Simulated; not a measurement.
# Monolayer T-TiS2, strain +1 %: surface electronic structure, part 2 of 2

Wanted: the bands by layer, the work function or ionisation potential, and valence spectra of monolayer T-TiS2, strain +1 %.

DFT, PBEsol, plane-wave PAW, scalar-relativistic; PAW set soft_1.

So far, gap on the k-mesh (eV): step 2 (relaxing the atoms) 0.152.

## Step 3: Layer-resolved bands, DOS and potential

The main run: bands along the zone's path, the projected DOS and the planar potential.

input.yaml

```yaml
crystal:
  lattice:
    - [3.4461200002, 0.0, 0.0]
    - [-1.7230600001, 2.9844274646, 0.0]
    - [0.0, 0.0, 17.8475]
  atoms:
    - { symbol: S, position: [0.3333333333, 0.6666666667, 0.5771415301] }
    - { symbol: Ti, position: [0.0, 0.0, 0.5] }
    - { symbol: S, position: [0.6666666667, 0.3333333333, 0.4228584699] }
kpoints:
  mp_grid: { grid: [12, 12, 1] }
scf:
  occupations: { method: fermi_dirac, width: 0.02 }
  n_extra_bands: 8
hamiltonian:
  xc: pbesol
  pseudopotentials: { kind: paw, paw: { folder: soft_1 }, xc_functional: pbe }
output:
  forces: true
  write_potential: true
  volumetric_format: []
  dos:
    projected: true
    de: 0.05
    e_range: [-30, 12]
    method: { smearing: { sigma: 0.12, scheme: gaussian } }
  eigenstates:
    kpoints:
      - [0.33333333, 0.33333333, 0.0]
      - [0.31666667, 0.31666667, 0.0]
      - [0.3, 0.3, 0.0]
      - [0.28333333, 0.28333333, 0.0]
      - [0.26666667, 0.26666667, 0.0]
      - [0.25, 0.25, 0.0]
      # [... 40 more points ...]
      - [0.36666667, 0.26666667, 0.0]
      - [0.35, 0.3, 0.0]
    e_range: [-8.0, 6.0]
    unfold:
      supercell_matrix: [[1, 0, 0], [0, 1, 0], [0, 0, 1]]
      layers:
        axis: 3
        edges: [0.198738, 0.442144, 0.466382, 0.533618, 0.557856, 0.801262]
```

Launch:

```
$ dft run input.yaml --threads 4 --pin off --max-ram 11264MiB --backend cpu --events-out ev --progress --plain --runs-dir out
```

Numbers of over 12 decimals in the logs are rounded to 6 here.

The log of the run:

```text
[...]
Crystal: 3 atoms, lattice volume = 183.556 Å³
Basis set: ecut = 420 eV, 3551 PW (Γ), exchange–correlation on 48×48×240 points (8 copies of the dense FFT grid, shifted against one another)
Bands: 20, of which v1, the nominal top of the filled ones, is band 12 counted from 1 (11 counted from 0)
Symmetry: 12 space group operations
[...]
k-points: 19 of 144
[...]
SCF iter   1: F=—  HF=-4248.624260 eV  |F-HF|=—  |Δ(HF+E_count)|=         —  Δρ=4.09e-2  dr2=3.92e0  ethr=3.10e-3  ⟨swp⟩=11.0  Hψ=3005  notcnv=0
[...]
SCF iter   8: F=-4247.644638 eV  HF=-4247.644638 eV  |F-HF|=5.78e-8  |Δ(HF+E_count)|=   5.36e-7  Δρ=7.58e-6  dr2=9.91e-8  ethr=4.17e-10  ⟨swp⟩=20.8  Hψ=3775  notcnv=0
SCF 1 converged in 8 iterations: F = -4247.644638 eV  dr2 = 9.91e-8
[...]
NSCF: frozen V_eff on 48 k-points
WARN: The input density's exchange-correlation potential varies sharply where the density is thin. Do not read a vacuum level from v_tot or v_xc, or from such a field of the output density. On a cell that repeats whose density bears no net charge and no dipole along the vacuum's axis use v_es (v_loc + v_h of the components); under efield.dipole_correction with no amplitude use v_es + v_field, which holds any external [...]
SCF converged after 8 iterations
Free energy (F): -4247.644638 eV
[...]
Internal energy: -4247.644534 eV  (E = F + TS)
E sigma→0 (E₀):  -4247.644586 eV
Entropy (-TS):   -0.000105 eV (-0.035 meV/atom)
Fermi energy:    -1.571664 eV
[...]
--- Forces (eV/Å), atoms counted from 1 ---
  atom   1  S     -0.00000000    -0.00000000     0.05002917
  atom   2  Ti     0.00000000    -0.00000000     0.00000000
  atom   3  S     -0.00000000     0.00000000    -0.05002917
  max |Σ_I F_I| component: 1.85e-17 eV/Å
--- Band table (eV; the first three rows and the last of 19) ---
  k-point 0: bands = [... 8 lower, -4.5504, -2.8668, -1.6532, -1.6532, -1.2355, -1.2355, -0.4333, 2.1159, ... 4 higher]
  k-point 1: bands = [... 8 lower, -4.5176, -2.6763, -2.3462, -2.0577, -1.0422, -0.8448, -0.2933, 1.7981, ... 4 higher]
  k-point 2: bands = [... 8 lower, -4.4364, -3.4424, -2.5464, -2.4239, -1.0721, -0.4185, -0.0504, 1.3477, ... 4 higher]
  k-point 18: bands = [... 8 lower, -5.6635, -4.1771, -3.9323, -3.9323, -0.6531, -0.0199, -0.0199, 1.6294, ... 4 higher]
```

It took 3.8 s on 4 threads of Intel Xeon Platinum 8259CL at 2.50GHz (Skylake/Cascade Lake), shared host; peak memory 0.7 GiB.

Numbers from this step:

```
free energy                                                         : -4247.6446 eV
energy at zero smearing                                             : -4247.6446 eV
gap on the k-mesh                                                   : 0.1765 eV
zero of energy                                                      : valence-band maximum
share of occupied states in no projected shell                      : 0.0095 of the occupied states in the window
ionisation potential, upper face                                    : 5.889 eV
upper vacuum level less the lowest empty level (Kohn–Sham affinity) : 5.713 eV
ionisation potential, lower face                                    : 5.889 eV
```

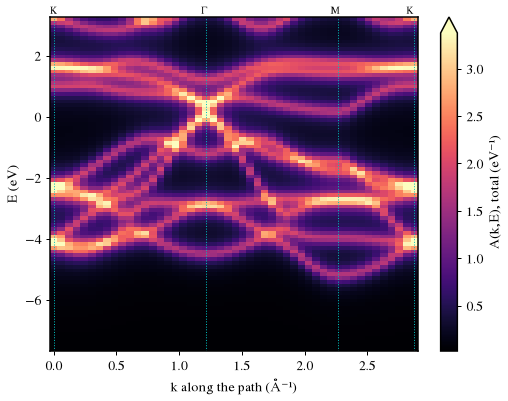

A(k,E), total over k along the path and E. Zero: valence-band maximum.

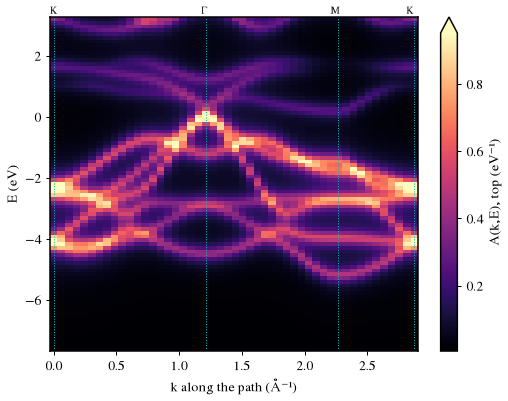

A(k,E), top over k along the path and E. Zero: valence-band maximum.

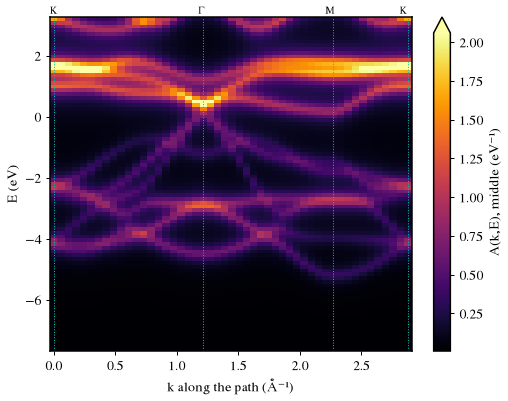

A(k,E), middle over k along the path and E. Zero: valence-band maximum.

Peaks of A(k,E) at the labelled points: for each region the eleven nearest the zero at most, each over 6 % of that point's highest, and the highest may be left out; weight and spread sum the levels within three half widths or 0.3 eV, so near peaks share levels. Peaks of the spectral function, the first 40 of 53 rows:

```csv
point,weight on,E (eV),A (1/eV),weight near the peak,rms spread of levels (eV)
K,total,-4.12,4.379,3,0.069
K,total,-2.3,3.93,3,0.115
K,total,1,1.93,1,0
K,total,1.62,3.385,2,0
K,total,3.28,3.251,2,0
K,top,-4.12,1.248,0.863,0.07
K,top,-2.32,1.125,0.914,0.121
K,top,1.02,0.102,0.043,0
K,top,1.64,0.258,0.151,0
K,top,3.28,0.435,0.269,0
K,middle,-4.14,0.9,0.592,0.059
K,middle,-2.28,1.106,0.714,0.066
K,middle,1.02,1.367,0.711,0
K,middle,1.62,2.495,1.487,0
K,middle,3.28,1.943,1.193,0
Γ,total,-4.5,1.661,1,0
Γ,total,-2.9,3.265,2,0
Γ,total,-1.22,1.79,1,0
Γ,total,0.02,3.908,4,0.209
Γ,total,0.4,3.939,4,0.209
Γ,total,1.22,1.907,1,0
Γ,top,-4.5,0.417,0.254,0
Γ,top,-2.9,0.57,0.345,0
Γ,top,-1.22,0.518,0.297,0
Γ,top,0,1.238,0.836,0.131
Γ,top,1.22,0.301,0.157,0
Γ,middle,-4.5,0.628,0.377,0
Γ,middle,-2.9,1.425,0.879,0
Γ,middle,-1.22,0.334,0.167,0
Γ,middle,0.42,2.398,1.565,0.109
Γ,middle,1.2,0.881,0.456,0
M,total,-5.18,1.671,1,0
M,total,-3.98,1.744,1,0
M,total,-2.74,3.345,2,0.012
M,total,-1.78,2.213,2,0.169
M,total,-1.5,2.165,2,0.169
M,total,0.18,1.725,1,0
M,total,1.46,2.109,2,0.17
M,total,1.74,2.1,2,0.17
M,top,-5.18,0.469,0.28,0
```

The DOS has structure finer than the step of the table below, so its rows give means over 1 eV, whole bins alone (the curve runs from -15.2 to 5.86 eV). Peaks (eV: height): total -11.8: 7.57, -4.0: 5.50, -2.7: 8.49, 1.6: 7.08; S 3p -4.0: 4.28, -2.7: 5.36, -2.3: 2.32, -1.7: 3.43; Ti 3d -2.7: 2.89, 0.8: 2.70, 1.6: 5.83, 3.1: 2.38; S 3s -11.8: 6.74; Ti 4s -13.2: 0.281, -12.9: 0.292, -12.6: 0.260, -12.2: 0.206.

* holds the states left over by the projection beside any projected weight of its own. DOS against E, zero at the valence-band maximum; means over each step; values in states/eV/cell:

```csv
E (eV),total,S 3p,Ti 3d,S 3s,Ti 4s,Ti 4p*
-14,0.0219,3.5e-4,3.2e-5,0.0122,0.00930,1.7e-5
-13,0.738,0.0197,0.00493,0.479,0.229,0.00361
-12,3.24,0.0433,0.243,2.83,0.102,0.0222
-11,0.00148,1.6e-5,1.2e-4,0.00133,1.6e-6,1.3e-5
-10,0,0,0,0,0,0
-9,0,0,0,0,0,0
-8,0,0,0,0,0,0
-7,0,0,0,0,0,0
-6,6.3e-5,4.2e-5,1.2e-5,0,7.6e-6,0
-5,0.819,0.563,0.152,0.0169,0.0774,0.0103
-4,3.07,2.28,0.545,0.0965,0.0900,0.0583
-3,3.71,2.44,1.14,0.0434,0.0299,0.0529
-2,2.47,1.97,0.387,0.0606,0.0170,0.0443
-1,1.82,1.57,0.209,0.0167,0.00330,0.0262
0,0.697,0.178,0.486,0.0112,0.00652,0.0163
1,2.92,0.526,2.32,0.0127,0.0138,0.0494
2,2.48,0.398,2.03,0.00204,0.0297,0.0233
3,2.23,0.776,1.26,0.0768,0.00126,0.121
4,1.77,0.634,0.976,0.0865,0.00635,0.0651
5,0.0614,0.00116,5.6e-4,0.00463,0.00770,0.0474
```

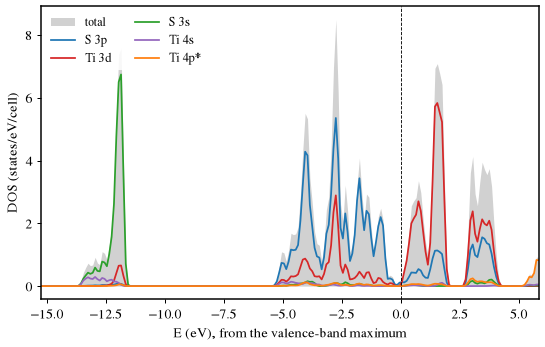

DOS, plotted against E.

Sums over each group's atoms; a table of it gives point samples, which can step over narrow peaks. The DOS of the group by E, zero at the valence-band maximum; values in states/eV:

```csv
E (eV),layer 1: S 3p,layer 3: S 3p,layer 2: Ti 3d,layer 1: S 3s,layer 3: S 3s,layer 2: Ti 4s
-14,0,0,0,0,0,0
-12,0.0363,0.0363,0.518,2.76,2.76,0.124
-10,0,0,0,0,0,0
-8,0,0,0,0,0,0
-6,0,0,0,0,0,0
-4,2.08,2.08,0.820,0.0674,0.0674,0.115
-2,0.665,0.665,0.247,0.0180,0.0180,0.00625
0,0.0579,0.0579,0.0671,0.00114,0.00114,0.00103
2,0.0412,0.0412,0.409,3.2e-4,3.2e-4,0.00789
4,0.237,0.237,0.853,0.0541,0.0541,0.0154
```

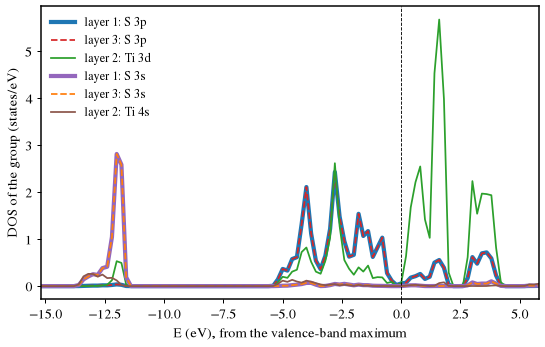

DOS of the group, plotted against E.

This run's widths, added to any smearing of the DOS itself: Gaussian 0.1 eV, Lorentzian 0.1 eV plus 0.05 an eV of depth. The intensity by binding energy, zero at the valence-band maximum; values in % of the maximum within 13 eV:

```csv
binding energy (eV),21.2 eV,150 eV,1486.7 eV,9251.7 eV
0,4.20,4.02,1.67,0.416
2,40.0,35.7,16.9,4.15
4,64.5,58.6,28.6,8.57
6,1.71,1.78,1.20,0.693
8,0.409,0.801,1.19,1.07
10,0.191,1.83,4.05,4.00
12,-,41.0,97.9,98.0
14,-,2.52,6.26,6.37
```

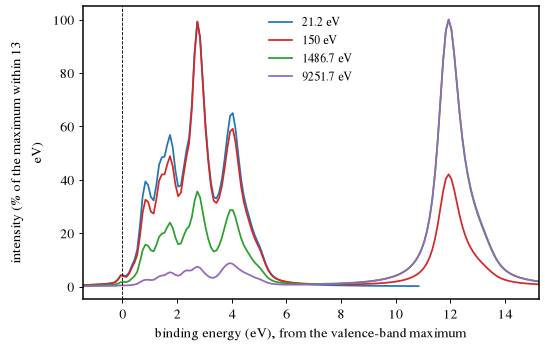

Intensity, plotted against binding energy.

Maxima picked by a test of local sharpness, so broad peaks and shoulders can be missing; peaks within 0.45 eV of a curve's cut are left out. Valence peaks, by row:

```csv
photon energy (eV),binding energy (eV),height (% of the maximum within 13 eV),main shell,its share (%)
21.2,4.019,65.67,S 3p,81.96
21.2,2.768,100,S 3p,68.37
21.2,1.718,56.85,S 3p,87.02
21.2,0.8685,39.74,S 3p,89.67
21.2,-0.0315,4.426,S 3p,71.62
150,11.92,42.05,S 3s,84.78
150,4.019,59.65,S 3p,66.97
150,2.768,100,S 3p,50.74
150,1.718,48.86,S 3p,75.14
150,0.8685,32.94,S 3p,80.29
150,-0.0315,4.356,S 3p,54.03
1487,11.92,100,S 3s,98.37
1487,3.969,29.04,S 3p,75.19
1487,2.768,35.76,S 3p,78.06
1487,1.718,23.95,S 3p,84.33
1487,0.8685,15.85,S 3p,91.83
9252,11.92,100,S 3s,98.76
9252,3.969,8.763,S 3s,54.03
9252,2.768,7.458,S 3p,45.7
9252,1.768,5.358,S 3s,48.01
```

From the valence-band maximum. Planar mean, electrostatic potential against z:

```csv
z (Å),"planar mean, electrostatic potential (eV)"
0,5.89
2,5.89
4,5.89
6,5.56
8,-6.91
10,-7.11
12,5.69
14,5.89
16,5.89
```

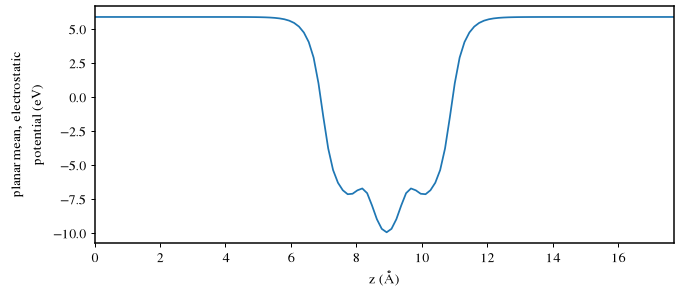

Planar mean, electrostatic potential against z.

The intensity has structure finer than the step of the table below, so its rows give means over 1 eV, whole bins alone (the curve runs from -15.2 to 1.46 eV). Peaks (eV: height): S K-beta -2.7: 100.0; S K-beta, E along x -2.7: 102; S K-beta, E along y -2.7: 102; S K-beta, E along z -2.7: 95.8; S L2,3 -11.9: 99.9.

Shapes are the site's partial DOS without matrix elements, which overweights lines from ligand s bands. Intensity against emission energy less the core level's binding energy, zero at the valence-band maximum; means over each step; values in % of the unpolarised maximum:

```csv
emission energy less the core level's binding energy (eV),S K-beta,"S K-beta, E along x","S K-beta, E along y","S K-beta, E along z","S L2,3",Ti L-alpha
-14,0.607,0.546,0.546,0.729,6.60,0.743
-13,1.15,0.993,0.993,1.45,28.1,2.77
-12,1.53,1.37,1.37,1.87,79.2,10.3
-11,1.08,1.03,1.03,1.19,19.7,3.42
-10,1.07,1.08,1.08,1.05,4.04,0.955
-9,1.40,1.45,1.45,1.31,1.74,0.649
-8,2.07,2.17,2.17,1.87,0.986,0.698
-7,3.55,3.80,3.80,3.04,0.653,1.04
-6,8.41,9.44,9.44,6.36,0.526,2.47
-5,32.4,37.1,37.1,23.0,1.25,14.3
-4,74.0,77.1,77.1,67.9,3.82,37.9
-3,87.7,88.5,88.5,86.2,2.47,71.0
-2,82.9,80.1,80.1,88.6,2.76,38.3
-1,59.8,50.1,50.1,79.2,0.976,17.4
0,16.3,14.4,14.4,20.2,0.195,4.42
```

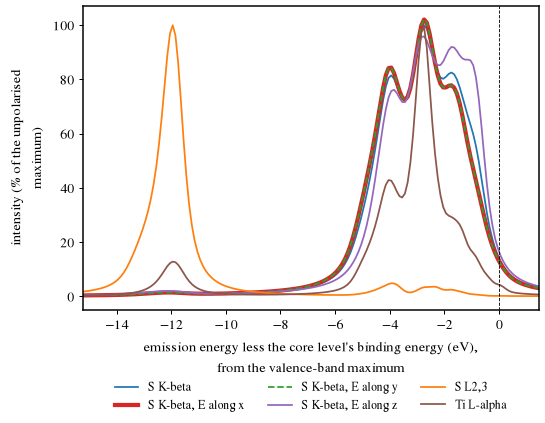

Intensity against emission energy less the core level's binding energy.

Sums over each group's atoms; left-over states aren't shared out by site. Site centres, by row:

```csv
group,element,shell,occupied states,centre of occupied part (eV),centre up to the window's top (eV)
layer 1,S,3s,1.777,-11.51,-10.72
layer 1,S,3p,4.484,-2.807,-1.67
layer 2,Ti,4s,0.5591,-9.346,-7.783
layer 2,Ti,3d,2.712,-3.747,0.3614
layer 3,S,3s,1.777,-11.51,-10.72
layer 3,S,3p,4.484,-2.807,-1.67
```

Window up to 5.9 eV. Shell moments, by row:

```csv
element,shell,occupied states an atom,centre of occupied part (eV),rms width of occupied part (eV),centre up to the window's top (eV),rms width up to the window's top (eV)
S,3s,1.777,-11.51,2.282,-10.72,4.016
S,3p,4.484,-2.807,1.438,-1.67,2.584
Ti,4s,0.5591,-9.346,4.342,-7.783,5.794
Ti,4p*,0.2196,-3.93,3.17,1.895,4.285
Ti,3d,2.712,-3.747,2.775,0.3614,3.086
```

Recipe: projected DOS times atomic cross section and asymmetry factor (linear light, 0° from the polarisation), occupied states only, Fermi edge at 300 K, a Lorentzian width of 0.1 eV growing by 0.05 eV per eV of binding energy, and a resolution of 0.1 eV. Each atom is damped by exp[−depth/(λ cos θ)], θ = 0° from the normal, λ from the universal curve. Curves are cut 10 eV under the photon energy, above any shell that the free atom's threshold puts out of reach, or at the lower edge of the window: 10.9 eV at 21.2 eV, 15.3 eV at 150 eV, 15.3 eV at 1486.7 eV and 15.3 eV at 9251.7 eV. A star in tables and legends marks shells that hold the states left over by the projection (0.9 % of the filled ones), a stand-in for orbitals that the files don't project on. Matrix elements of the solid and inelastic losses aren't modelled, nor non-dipole terms, which matter above 3 keV.

How the area divides among the shells (%):

```csv
shell,21.2 eV,150 eV,1486.7 eV,9251.7 eV
S 3s,0.0,21.1,64.8,90.1
S 3p,79.0,49.2,30.1,5.1
Ti 4s,0.2,0.6,2.3,4.6
Ti 3d,20.8,28.9,2.7,0.1
```

Regions along c: top from 10.0 to 14.3 Å, middle from 8.3 to 9.5 Å.

States with weight above 0.08 nearest the zero at K of the zone, within the window kept, -5.2 to 3.3 eV (levels that the program groups as degenerate share a row):

```csv
E (eV),"weight, total","weight, top","weight, middle"
-4.16,2.00,0.54,0.47
-4.01,1.00,0.33,0.12
-2.52,1.00,0.39,0.06
-2.28,2.00,0.53,0.66
1.00,1.00,0.04,0.71
1.63,2.00,0.15,1.49
3.28,2.00,0.27,1.19
```

States with weight above 0.08 nearest the zero at Γ of the zone, within the window kept, -5.2 to 3.3 eV (levels that the program groups as degenerate share a row):

```csv
E (eV),"weight, total","weight, top","weight, middle"
-4.49,1.00,0.25,0.38
-2.90,2.00,0.34,0.88
-1.21,1.00,0.30,0.17
0.00,2.00,0.74,0.12
0.42,2.00,0.09,1.45
1.22,1.00,0.16,0.46
```

States with weight above 0.08 nearest the zero at M of the zone, within the window kept, -5.2 to 3.3 eV (levels that the program groups as degenerate share a row):

```csv
E (eV),"weight, total","weight, top","weight, middle"
-5.18,1.00,0.28,0.22
-3.97,1.00,0.34,0.14
-2.74,1.00,0.23,0.29
-2.72,1.00,0.25,0.36
-1.80,1.00,0.32,0.21
-1.46,1.00,0.33,0.12
0.18,1.00,0.15,0.50
1.43,1.00,0.01,0.91
1.77,1.00,0.03,0.81
```

The largest force component on a free atom is 0.050 eV/Å, a little over the usual target of 0.03 eV/Å.

## Step 4: Outcome

```json
{"ionisation potential": "5.89 eV", "electron affinity (Kohn–Sham)": "5.71 eV"}
```

**Reading.** The valence top of monolayer T-TiS2, strain +1 % lies 5.89 eV below the vacuum and the lowest empty level 5.71 eV. The gap on the path is indirect, from Γ to M. At 21.2 eV the valence spectrum has its highest listed peaks within 10.5 eV at 0.9 eV (S 3p), 1.7 eV (S 3p), 2.8 eV (S 3p) and 4.0 eV (S 3p). At 1486.7 eV the valence spectrum has its highest listed peaks within 13 eV at 2.8 eV (S 3p), 4.0 eV (S 3p) and 11.9 eV (S 3s). The shell named is the one with most of the intensity, cross sections included, not always the one with most states there. In the main run, from 1486.7 eV towards hard X-rays the S 3s share grows by 25 points, as its cross section falls more slowly with photon energy than those of the shells it gains on. The strain counts from the parent's lattice, not from this functional's own. The affinity uses the Kohn–Sham gap, which is too small, so the true affinity is lower and the true ionisation potential usually higher.

[Logs are printed without paths, hosts, clocks, repeated set-up lines and the standing remarks that a program may print on its own settings, such as how far it seeks lower states.]

[Hosts, paths, dates, database ids (printed as entryN), source tags and the programs' standing remarks are cut or masked in the printed files.]

[Maps of the electrostatic potential energy from the program leave out the sawtooth potential of an applied field or a dipole correction, so their vacuum need not be flat; work functions include it.]
